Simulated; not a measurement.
**Single-point calculation of C$_{5}$H$_{16}$Si$_{2}$**

System: C$_{5}$H$_{16}$Si$_{2}$ (SiHMe2(SiMe3)), multiplicity 3.
Method: UKS HSE06-d3bj/def2-mTZVPP.

Some settings of this run were made unusual or wrong on purpose. The geometry comes from this level: r2SCAN-D4/def2-SVP. Figures and captions count atoms from 1; the log counts them from 0 in places.

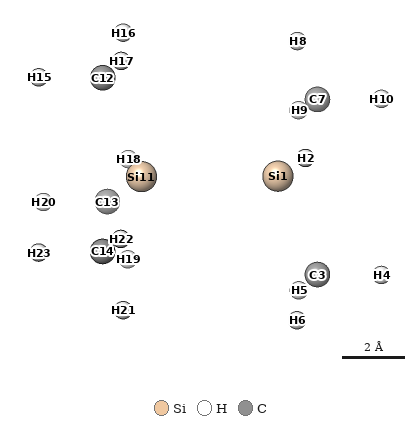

The structure (ball-and-stick view, seen at a tilt; atoms are numbered from 1 in the order of the input).

**The input**
```yaml
crystal:
  periodic: [false, false, false]
  atoms:
    - {symbol: Si, position_ang: [1.144752, 2.113014, 1.354373]}
    - {symbol: H, position_ang: [0.962254, 2.303525, 4.186122]}
    - {symbol: C, position_ang: [4.606233, 1.997967, 0.457779]}
    - {symbol: H, position_ang: [5.606558, 3.711110, 1.095345]}
    - {symbol: H, position_ang: [4.833890, 1.862386, -1.609388]}
    - {symbol: H, position_ang: [5.559126, 0.353700, 1.309990]}
    - {symbol: C, position_ang: [-0.370616, 5.027519, -0.062927]}
    - {symbol: H, position_ang: [-2.371986, 5.189018, 0.490537]}
    - {symbol: H, position_ang: [-0.290324, 4.970096, -2.144563]}
    - {symbol: H, position_ang: [0.601696, 6.761319, 0.561970]}
    - {symbol: Si, position_ang: [-0.951985, -1.565915, -0.010056]}
    - {symbol: C, position_ang: [-4.414710, -1.410458, 0.860098]}
    - {symbol: C, position_ang: [-0.657123, -1.825935, -3.565950]}
    - {symbol: C, position_ang: [0.515619, -4.457611, 1.491784]}
    - {symbol: H, position_ang: [-5.417898, -3.122020, 0.216722]}
    - {symbol: H, position_ang: [-5.347619, 0.233323, -0.016751]}
    - {symbol: H, position_ang: [-4.675559, -1.260341, 2.921431]}
    - {symbol: H, position_ang: [-1.502997, -0.181540, -4.526378]}
    - {symbol: H, position_ang: [1.336048, -1.950314, -4.160736]}
    - {symbol: H, position_ang: [-1.630382, -3.532701, -4.266002]}
    - {symbol: H, position_ang: [2.533120, -4.631422, 1.001253]}
    - {symbol: H, position_ang: [0.373721, -4.390332, 3.569066]}
    - {symbol: H, position_ang: [-0.441838, -6.194388, 0.846262]}
basis:
  gaussian: {orbitals: def2-mTZVPP, fitting: {mean_field: cc-pVTZ-jkfit}}
magnetization: {spin_polarized: true, initial_magnetization: 2}
hamiltonian: {xc: {name: HSE06}, dispersion: d3bj}
scf: {omitted_lower_state_checks: [starts]}
output: {forces: true}
```

Run on 4 threads of Arm Neoverse V2, 23 GiB of memory available, shared host.

Launch command:
```bash
dft run in.yaml --threads 4 --pin off --events-out ev --progress --plain --max-ram 8704MiB
```

**Output**
```
Functional definition: HSE06
  name "HSE06"
  cite "Heyd, Scuseria & Ernzerhof, J. Chem. Phys. 118, 8207 (2003) doi:10.1063/1.1564060"
  cite "Krukau, Vydrov, Izmaylov & Scuseria, J. Chem. Phys. 125, 224106 (2006) doi:10.1063/1.2404663"
  cite "Heyd & Scuseria, J. Chem. Phys. 120, 7274 (2004) doi:10.1063/1.1668634"
  cite "Ernzerhof & Perdew, J. Chem. Phys. 109, 3313 (1998) doi:10.1063/1.476928"
  cite "Perdew, Burke & Ernzerhof, Phys. Rev. Lett. 77, 3865 (1996) doi:10.1103/PhysRevLett.77.3865"
  parent pbe
  parameter a = 0.25
  parameter omega = 0.11/bohr
  # The whole range is PBE's own exchange, as in plane waves. The composition of these papers is wPBEh.
  exchange = pbe_x - a*pbe_x_sr(omega) + a*exact_x_sr(omega)
  correlation = pbe_c
these checks for a lower state are left out or cut short: starts
1117 factors; integrals over basis functions are off by at most 3.5e-1 eV
1117 factors; integrals over basis functions are off by at most 1.8e-7 eV
mean field evaluation 1: about -21082.1563 eV, gradient 5.4e1 eV
mean field evaluation 2: about -20774.2050 eV, gradient 1.4e2 eV
mean field evaluation 4: about -20798.2981 eV, gradient 1.2e2 eV
mean field evaluation 8: about -21111.0319 eV, gradient 2.2e0 eV
mean field evaluation 16: about -21112.6240 eV, gradient 4.8e-2 eV
mean field evaluation 32: about -21112.6250 eV, gradient 1.1e-7 eV
mean field -21112.62497712 eV, -775.8746572579 hartree, gradient 1.1e-7 eV, S^2 8.832768; 0 other end points of the search recorded, 0 dependent functions left out
the calculation of the forces begins
reference -21112.62506302 eV, -775.8746604146 hartree; 38, 36 occupied and 191, 193 virtual orbitals, 1117 factors
Total energy: -21112.96714597 eV, -775.8872317312 hartree
Atom 0 at     1.144752     2.113014     1.354373 Å, force     0.224334     0.486880     0.659051 eV/Å
Atom 1 at     0.962254     2.303525     4.186122 Å, force     0.060747    -0.056730    -0.903232 eV/Å
Atom 2 at     4.606233     1.997967     0.457779 Å, force     1.619580    -0.186483    -0.458605 eV/Å
Atom 3 at     5.606558     3.711110     1.095345 Å, force    -0.966781    -1.655819    -0.613132 eV/Å
Atom 4 at     4.833890     1.862386    -1.609388 Å, force    -0.198534     0.130132     2.055662 eV/Å
Atom 5 at     5.559126     0.353700     1.309990 Å, force    -0.921702     1.660821    -0.874495 eV/Å
Atom 6 at    -0.370616     5.027519    -0.062927 Å, force    -0.819568     1.297690    -0.711944 eV/Å
Atom 7 at    -2.371986     5.189018     0.490537 Å, force     2.004741    -0.128618    -0.578494 eV/Å
Atom 8 at    -0.290324     4.970096    -2.144563 Å, force    -0.096452     0.079654     2.065977 eV/Å
Atom 9 at     0.601696     6.761319     0.561970 Å, force    -0.940269    -1.675379    -0.601079 eV/Å
Atom 10 at    -0.951985    -1.565915    -0.010056 Å, force    -0.252510    -0.468756    -0.303871 eV/Å
Atom 11 at    -4.414710    -1.410458     0.860098 Å, force    -1.626451     0.196012     0.441442 eV/Å
Atom 12 at    -0.657123    -1.825935    -3.565950 Å, force     0.136049    -0.113985    -1.605885 eV/Å
Atom 13 at     0.515619    -4.457611     1.491784 Å, force     0.792475    -1.298905     0.752850 eV/Å
Atom 14 at    -5.417898    -3.122020     0.216722 Å, force     0.967024     1.648423     0.617568 eV/Å
Atom 15 at    -5.347619     0.233323    -0.016751 Å, force     0.903871    -1.657837     0.897032 eV/Å
Atom 16 at    -4.675559    -1.260341     2.921431 Å, force     0.232917    -0.145953    -2.059147 eV/Å
Atom 17 at    -1.502997    -0.181540    -4.526378 Å, force     0.835810    -1.624134     0.926420 eV/Å
Atom 18 at     1.336048    -1.950314    -4.160736 Å, force    -1.964764     0.120670     0.565703 eV/Å
Atom 19 at    -1.630382    -3.532701    -4.266002 Å, force     0.951892     1.665076     0.664135 eV/Å
Atom 20 at     2.533120    -4.631422     1.001253 Å, force    -2.021648     0.143886     0.514067 eV/Å
Atom 21 at     0.373721    -4.390332     3.569066 Å, force     0.157180    -0.089784    -2.069420 eV/Å
Atom 22 at    -0.441838    -6.194388     0.846262 Å, force     0.922059     1.673138     0.619399 eV/Å
Dipole moment:    -0.009572     0.020544     0.217793 e Å
Checks for a lower state left out: starts
```

**Outcome**

```json
{"quantity": "outcome", "value": "converged"}
{"quantity": "total energy", "value": "−21112.9671 eV"}
{"quantity": "mean-field energy", "value": "−21112.6251 eV"}
{"quantity": "dispersion energy", "value": "−0.3421 eV"}
{"quantity": "⟨S²⟩", "value": "8.833"}
{"quantity": "SCF solution under orbital rotations", "value": "stable"}
{"quantity": "largest force (length of the vector)", "value": "2.091 eV/Å"}
{"quantity": "dipole moment", "value": "1.05 D"}
{"quantity": "wall time", "value": "32 s (CPU time 2.1 min)"}
{"quantity": "peak memory", "value": "1.4 GiB"}
```

**What went wrong**

A setting was made wrong on purpose: the coordinates are scaled as if typed in the wrong unit. The run converged all the same; its numbers are those of the faulty input and shouldn't be used. ⟨S²⟩ is 8.83 against 2.00 for a pure state: the solution is spin-contaminated.
